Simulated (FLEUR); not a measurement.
# Magnetic state of NdSbTe from several starts, part 3 of 3

Aim: find out whether NdSbTe carries moments, and which collinear order costs least.

FLEUR MaX-R8.1; PBE with U = 6 eV on Nd f; all-electron FLAPW, Dirac cores, scalar-relativistic bands.

So far. Step 2 (Run 1 (ferro ++)): After 33 cycles the largest moment stands at 3.03 μB. Step 3 (Order 2, typed as antiferro +-): It lies 1.21 meV a seeded atom under the first start, and its largest moment is 3.05 μB against 3.03 μB.

## 5. Spin–orbit coupling, moments along [001]

Level of this step: PBE with U = 6 eV on Nd f; all-electron FLAPW, Dirac cores, scalar-relativistic bands with spin-orbit coupling (FLEUR).

Spin–orbit coupling ties the spins to the lattice and lets orbital moments form.

A new self-consistent run of the start antiferro +-, with the moments along z. Here n_mmp_mat seeds f states of whole m by Hund's three rules.

inp.xml

```
<?xml version="1.0" encoding="UTF-8" standalone="no"?>
<fleurInput fleurInputVersion="0.39">
   <comment>
      NdSbTe
   </comment>
   <calculationSetup>
      <cutoffs Kmax="3.6" Gmax="10.8" GmaxXC="10.8" numbands="210"/>
      <scfLoop itmax="120" minDistance="0.0001" maxIterBroyd="15" imix="Anderson" alpha="0.05" precondParam="0.0" spinf="2.0" sdNocoIR="T"/>
      <coreElectrons ctail="T" frcor="F" kcrel="0" coretail_lmax="0"/>
      <xcFunctional name="pbe" relativisticCorrections="F"/>
      <magnetism jspins="2"/>
      <soc l_soc="T" theta="0.0" phi="0.0" spav="F"/>
      <expertModes spex="0" secvar="F"/>
      <geometryOptimization l_f="F" forcealpha="1.0" forcemix="BFGS" epsdisp="0.00001" epsforce="0.00001"/>
      <ldaU l_linMix="F" mixParam="0.05" spinf="1.0"/>
   </calculationSetup>
   <cell>
      <bzIntegration valenceElectrons="90.0" mode="hist" fermiSmearingEnergy="0.00183747">
         <kPointListSelection listName="default-1"/>
         <xi:include xmlns:xi="http://www.w3.org/2001/XInclude" href="kpts.xml"> </xi:include>
      </bzIntegration>
      <xi:include xmlns:xi="http://www.w3.org/2001/XInclude" href="sym.xml"> </xi:include>
      <bulkLattice scale="1.0">
         <bravaisMatrix>
            <row-1>    8.2062505725266153     0.0000000000000000     0.0000000000000000</row-1>
            <row-2>    0.0000000000000000     8.2062505725266153     0.0000000000000000</row-2>
            <row-3>    0.0000000000000000     0.0000000000000000    18.1390392898619908</row-3>
         </bravaisMatrix>
      </bulkLattice>
   </cell>
   <atomSpecies>
      <species name="Neodymium 3.000" element="Nd" atomicNumber="60">
         <mtSphere radius="2.8" gridPoints="925" logIncrement="0.014"/>
         <atomicCutoffs lmax="10" lnonsphr="8"/>
         <electronConfig flipSpins="F">
            <coreConfig>(1s1/2) (2s1/2) (2p1/2) (2p3/2) (3s1/2) (3p1/2) (3p3/2) (4s1/2) (3d3/2) (3d5/2) (4p1/2) (4p3/2) (4d3/2) (4d5/2)</coreConfig>
            <valenceConfig>(5s1/2) (5p1/2) (5p3/2) (6s1/2) (4f5/2) (4f7/2)</valenceConfig>
            <stateOccupation state="(4f5/2)" spinUp="1.2142857142857" spinDown="0.5"/>
            <stateOccupation state="(4f7/2)" spinUp="2.2857142857143" spinDown="0.0"/>
         </electronConfig>
         <energyParameters s="6" p="6" d="5" f="4"/>
         <ldaU l="3" U="6.0" J="0.0" l_amf="F"/>
         <lo type="SCLO" l="0" n="5" eDeriv="0"/>
         <lo type="SCLO" l="1" n="5" eDeriv="0"/>
      </species>
      <species name="Neodymium -3.000" element="Nd" atomicNumber="60">
         <mtSphere radius="2.8" gridPoints="925" logIncrement="0.014"/>
         <atomicCutoffs lmax="10" lnonsphr="8"/>
         <electronConfig flipSpins="F">
            <coreConfig>(1s1/2) (2s1/2) (2p1/2) (2p3/2) (3s1/2) (3p1/2) (3p3/2) (4s1/2) (3d3/2) (3d5/2) (4p1/2) (4p3/2) (4d3/2) (4d5/2)</coreConfig>
            <valenceConfig>(5s1/2) (5p1/2) (5p3/2) (6s1/2) (4f5/2) (4f7/2)</valenceConfig>
            <stateOccupation state="(4f5/2)" spinUp="0.5" spinDown="1.2142857142857"/>
            <stateOccupation state="(4f7/2)" spinUp="0.0" spinDown="2.2857142857143"/>
         </electronConfig>
         <energyParameters s="6" p="6" d="5" f="4"/>
         <ldaU l="3" U="6.0" J="0.0" l_amf="F"/>
         <lo type="SCLO" l="0" n="5" eDeriv="0"/>
         <lo type="SCLO" l="1" n="5" eDeriv="0"/>
      </species>
      <species name="Antimony (Sb)" element="Sb" atomicNumber="51">
         <mtSphere radius="2.8" gridPoints="925" logIncrement="0.014"/>
         <atomicCutoffs lmax="10" lnonsphr="8"/>
         <electronConfig flipSpins="F">
            <coreConfig>(1s1/2) (2s1/2) (2p1/2) (2p3/2) (3s1/2) (3p1/2) (3p3/2) (4s1/2) (3d3/2) (3d5/2) (4p1/2) (4p3/2)</coreConfig>
            <valenceConfig>(5s1/2) (4d3/2) (4d5/2) (5p1/2) (5p3/2)</valenceConfig>
            <stateOccupation state="(5p1/2)" spinUp="0.500000" spinDown="0.500000"/>
            <stateOccupation state="(5p3/2)" spinUp="1.000000" spinDown="1.000000"/>
         </electronConfig>
         <energyParameters s="5" p="5" d="5" f="4"/>
         <lo type="SCLO" l="2" n="4" eDeriv="0"/>
      </species>
      <species name="Tellurium (Te)" element="Te" atomicNumber="52">
         <mtSphere radius="2.8" gridPoints="925" logIncrement="0.014"/>
         <atomicCutoffs lmax="10" lnonsphr="8"/>
         <electronConfig flipSpins="F">
            <coreConfig>(1s1/2) (2s1/2) (2p1/2) (2p3/2) (3s1/2) (3p1/2) (3p3/2) (4s1/2) (3d3/2) (3d5/2) (4p1/2) (4p3/2)</coreConfig>
            <valenceConfig>(5s1/2) (4d3/2) (4d5/2) (5p1/2) (5p3/2)</valenceConfig>
            <stateOccupation state="(5p1/2)" spinUp="0.666667" spinDown="0.666667"/>
            <stateOccupation state="(5p3/2)" spinUp="1.333333" spinDown="1.333333"/>
         </electronConfig>
         <energyParameters s="5" p="5" d="5" f="4"/>
         <lo type="SCLO" l="2" n="4" eDeriv="0"/>
      </species>
   </atomSpecies>
   <atomGroups>
      <atomGroup species="Neodymium 3.000">
         <relPos label="                   1">.0000000000 1.000/2.000 -.2747212500</relPos>
         <force calculate="T" relaxXYZ="TTT"/>
      </atomGroup>
      <atomGroup species="Neodymium -3.000">
         <relPos label="                   2">1.000/2.000 .0000000000 .2747212500</relPos>
         <force calculate="T" relaxXYZ="TTT"/>
      </atomGroup>
      <atomGroup species="Antimony (Sb)">
         <relPos label="                   3">.0000000000 .0000000000 .0000000000</relPos>
         <relPos label="                   4">1.000/2.000 1.000/2.000 .0000000000</relPos>
         <force calculate="T" relaxXYZ="TTT"/>
      </atomGroup>
      <atomGroup species="Tellurium (Te)">
         <relPos label="                   5">.0000000000 1.000/2.000 .3753102700</relPos>
         <force calculate="T" relaxXYZ="TTT"/>
      </atomGroup>
      <atomGroup species="Tellurium (Te)">
         <relPos label="                   6">1.000/2.000 .0000000000 -.3753102700</relPos>
         <force calculate="T" relaxXYZ="TTT"/>
      </atomGroup>
   </atomGroups>
   <output dos="F" band="F" slice="F">
      <bandDOS minEnergy="-.5*Htr" maxEnergy="0.5*Htr" sigma="0.015" storeEVData="T"/>
      <plotting iplot="0" polar="F">
         <plot TwoD="T" vec1="  1.0  0.0  0.0" vec2="  0.0  1.0  0.0" vec3="  0.0  0.0  1.0" zero="  0.0  0.0  0.0" file="plot"/>
      </plotting>
      <moessbauerParams electricFieldGradient="F" isomerShift="F" coreHyperfine="F" valenceHyperfine="F"/>
   </output>
</fleurInput>
```

crystal.txt

```
NdSbTe
&input film=F cartesian=F /
4.34256079000  0.00000000000  0.00000000000
0.00000000000  4.34256079000  0.00000000000
0.00000000000  0.00000000000  9.59876622000
1.8897261246
1.0 1.0 1.0

6
60 0.00000000000  0.50000000000  0.72527875000 : 3.000
60 0.50000000000  0.00000000000  0.27472125000 : -3.000
51 0.00000000000  0.00000000000  0.00000000000
51 0.50000000000  0.50000000000  0.00000000000
52 0.00000000000  0.50000000000  0.37531027000
52 0.50000000000  0.00000000000  0.62468973000

&soc 0.0000000 0.0000000 /
&kpt div1=6 div2=6 div3=4 gamma=T /
```

Started as:

```sh
> OMP_NUM_THREADS=1 inpgen -f crystal.txt > inpgen.log  # inp.xml is then edited as shown
> OMP_NUM_THREADS=1 mpirun -n 4 fleur_MPI > fleur.log
```

The program printed:

```text
[banner, memory and clock lines left out]
Welcome to FLEUR        (www.flapw.de)
      MaX-Release 8.1          (www.max-centre.eu)

 ========== k-point set info ==========
 Selected k-point list: default-1
 k-point list type: mesh
 6 x 6 x 4
 Number of k points: 44

 [... set-up left out ...]
 Iteration:     1   Distance:      17.42217286 me/bohr^3
 Iteration:     2   Distance:      13.48966173 me/bohr^3
 Iteration:     3   Distance:      10.82359324 me/bohr^3
 Iteration:     4   Distance:       6.89552393 me/bohr^3
 Iteration:     5   Distance:       5.72911383 me/bohr^3
 Iteration:     6   Distance:       1.63936795 me/bohr^3
 Iteration:     7   Distance:       1.30663451 me/bohr^3
 Iteration:     8   Distance:       0.98926933 me/bohr^3
[... lines left out ...]
[... 91 iterations left out ...]
[... lines left out ...]
 Iteration:   106   Distance:       0.00558368 me/bohr^3
 Iteration:   107   Distance:       0.00567626 me/bohr^3
 Iteration:   108   Distance:       0.00594418 me/bohr^3
 Iteration:   109   Distance:       0.00607567 me/bohr^3
 Iteration:   110   Distance:       0.00620884 me/bohr^3
 Iteration:   111   Distance:       0.00521840 me/bohr^3

--- out.xml (last complete iteration) ---
<iteration numberForCurrentRun="  111" overallNumber="  111">
         [... left out ...]
         <bandgap value="0.0000000000" units="eV"/>
         <sumValenceSingleParticleEnergies value="-40.4040057431" units="Htr"/>
         <FermiEnergy value="0.2952783241" units="Htr"/>
         [... left out ...]
         <magneticMomentsInMTSpheres units="muBohr">
            <globalMagMoment atomType="1" vec="0.00000   0.00000   3.06891"/>
            <globalMagMoment atomType="2" vec="0.00000   0.00000  -3.06891"/>
            <globalMagMoment atomType="3" vec="0.00000   0.00000   0.00000"/>
            <globalMagMoment atomType="4" vec="0.00000   0.00000   0.02526"/>
            <globalMagMoment atomType="5" vec="0.00000   0.00000  -0.02526"/>
         </magneticMomentsInMTSpheres>
         <orbitalMomentsInMTSpheres units="muBohr">
            <globalMagMoment atomType="1" vec="0.00000   0.00000  -5.85060"/>
            <globalMagMoment atomType="2" vec="0.00000   0.00000   5.85061"/>
            <globalMagMoment atomType="3" vec="0.00000   0.00000   0.00000"/>
            <globalMagMoment atomType="4" vec="0.00000   0.00000  -0.00454"/>
            <globalMagMoment atomType="5" vec="0.00000   0.00000   0.00454"/>
         </orbitalMomentsInMTSpheres>
         [... left out ...]
         <totalEnergy value="   -45821.4355239734" units="Htr">
            <sumOfEigenvalues value="   -27977.0136526774">
               <coreElectrons value="-27936.6096469344"/>
               <valenceElectrons value="-40.4040057431"/>
            </sumOfEigenvalues>
         [... left out ...]
            <freeEnergy value="-45821.4358481806"/>
[...]
(-0.05058,+0.00000) (+0.00000,+0.00000) (+0.00000,+0.00000) (+0.00000,+0.00000) (+0.02202,+0.00000) (+0.00000,+0.00000) (+0.00000,+0.00000)
               (+0.00000,+0.00000) (-0.03105,+0.00000) (+0.00000,+0.00000) (+0.00000,+0.00000) (+0.00000,+0.00000) (+0.01126,+0.00000) (+0.00000,+0.00000)
               (+0.00000,+0.00000) (+0.00000,+0.00000) (+0.01363,+0.00000) (+0.00000,+0.00000) (+0.00000,+0.00000) (+0.00000,+0.00000) (+0.01004,+0.00000)
            </densityMatrixFor>
            <densityMatrixFor spin="1" atomType="2" uIndex="2" l="3" U="6.00000000" J="0.00000000">
               (+0.00549,+0.00000) (+0.00000,+0.00000) (+0.00000,+0.00000) (+0.00000,+0.00000) (-0.00284,+0.00000) (+0.00000,+0.00000) (+0.00000,+0.00000)
               (+0.00000,+0.00000) (+0.00501,+0.00000) (+0.00000,+0.00000) (+0.00000,+0.00000) (+0.00000,+0.00000) (-0.00031,+0.00000) (+0.00000,+0.00000)
               (+0.00000,+0.00000) (+0.00000,+0.00000) (+0.00595,+0.00000) (+0.00000,+0.00000) (+0.00000,+0.00000) (+0.00000,+0.00000) (-0.00261,+0.00000)
               (+0.00000,+0.00000) (+0.00000,+0.00000) (+0.00000,+0.00000) (+0.00834,+0.00000) (+0.00000,+0.00000) (+0.00000,+0.00000) (+0.00000,+0.00000)
               (-0.00284,+0.00000) (+0.00000,+0.00000) (+0.00000,+0.00000) (+0.00000,+0.00000) (+0.00630,+0.00000) (+0.00000,+0.00000) (+0.00000,+0.00000)
               (+0.00000,+0.00000) (-0.00031,+0.00000) (+0.00000,+0.00000) (+0.00000,+0.00000) (+0.00000,+0.00000) (+0.00491,+0.00000) (+0.00000,+0.00000)
               (+0.00000,+0.00000) (+0.00000,+0.00000) (-0.00261,+0.00000) (+0.00000,+0.00000) (+0.00000,+0.00000) (+0.00000,+0.00000) (+0.00476,+0.00000)
            </densityMatrixFor>
            <densityMatrixFor spin="2" atomType="1" uIndex="1" l="3" U="6.00000000" J="0.00000000">
               (+0.00476,+0.00000) (+0.00000,+0.00000) (+0.00000,+0.00000) (+0.00000,+0.00000) (-0.00261,+0.00000) (+0.00000,+0.00000) (+0.00000,+0.00000)
               (+0.00000,+0.00000) (+0.00491,+0.00000) (+0.00000,+0.00000) (+0.00000,+0.00000) (+0.00000,+0.00000) (-0.00031,+0.00000) (+0.00000,+0.00000)
               (+0.00000,+0.00000) (+0.00000,+0.00000) (+0.00630,+0.00000) (+0.00000,+0.00000) (+0.00000,+0.00000) (+0.00000,+0.00000) (-0.00284,+0.00000)
               (+0.00000,+0.00000) (+0.00000,+0.00000) (+0.00000,+0.00000) (+0.00834,+0.00000) (+0.00000,+0.00000) (+0.00000,+0.00000) (+0.00000,+0.00000)
               (-0.00261,+0.00000) (+0.00000,+0.00000) (+0.00000,+0.00000) (+0.00000,+0.00000) (+0.00595,+0.00000) (+0.00000,+0.00000) (+0.00000,+0.00000)
               (+0.00000,+0.00000) (-0.00031,+0.00000) (+0.00000,+0.00000) (+0.00000,+0.00000) (+0.00000,+0.00000) (+0.00501,+0.00000) (+0.00000,+0.00000)
               (+0.00000,+0.00000) (+0.00000,+0.00000) (-0.00284,+0.00000) (+0.00000,+0.00000) (+0.00000,+0.00000) (+0.00000,+0.00000) (+0.00549,+0.00000)
            </densityMatrixFor>
            <densityMatrixFor spin="2" atomType="2" uIndex="2" l="3" U="6.00000000" J="0.00000000">
               (+0.01004,+0.00000) (+0.00000,+0.00000) (+0.00000,+0.00000) (+0.00000,+0.00000) (+0.01363,+0.00000) (+0.00000,+0.00000) (+0.00000,+0.00000)
               (+0.00000,+0.00000) (+0.01126,+0.00000) (+0.00000,+0.00000) (+0.00000,+0.00000) (+0.00000,+0.00000) (-0.03105,+0.00000) (+0.00000,+0.00000)
               (+0.00000,+0.00000) (+0.00000,+0.00000) (+0.02202,+0.00000) (+0.00000,+0.00000) (+0.00000,+0.00000) (+0.00000,+0.00000) (-0.05058,+0.00000)
[... rest left out ...]
```

Run time: 1.8 h. Hardware: 4 MPI ranks of Arm Neoverse V1, shared host; peak memory 1.4 GiB.

The run was cut off at its time limit.

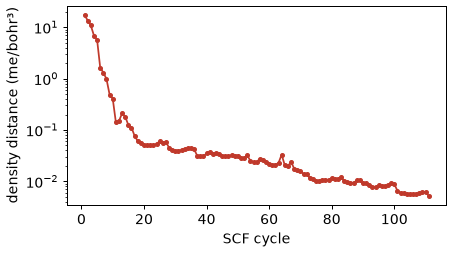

Distance of input and output densities by cycle.

After 111 cycles the density distance stands at 0.0052 me/bohr³, above the threshold of 0.0001.

## 6. What came out

| Quantity | Value |
| --- | --- |
| lowest state found | antiferromagnetic (typed antiferro +-) |
| largest site spin moment | 3.05 μB |
| next finished state | ferromagnetic, 1.21 meV a seeded atom higher |

What this shows: The lowest state found is antiferromagnetic, reached from the start antiferro +-, with moments up to 3.05 μB. The two lowest states lie so close that the mesh, the functional or spin–orbit coupling could swap them. The self-consistent run with spin–orbit coupling gave no result. Only 2 starts were tried; other patterns of signs, canted and longer-period orders were not. Open f shells have many stationary orbital fillings, so the state need not be the lowest, and spin-only moments miss the orbital part.

[Logs and program files are shortened in this print: banners, set-up blocks, solver, clock and traceback lines can be left out without a mark of their own.]

[Logs are printed without paths, hosts, clocks, repeated set-up lines and the standing remarks that a program may print on its own settings, such as how far it seeks lower states.]

[Hosts, paths, dates, database ids (printed as entryN), source tags and the programs' standing remarks are cut or masked in the printed files.]

[Where a cell is said to come from a database of computed structures, the database is the Materials Project.]
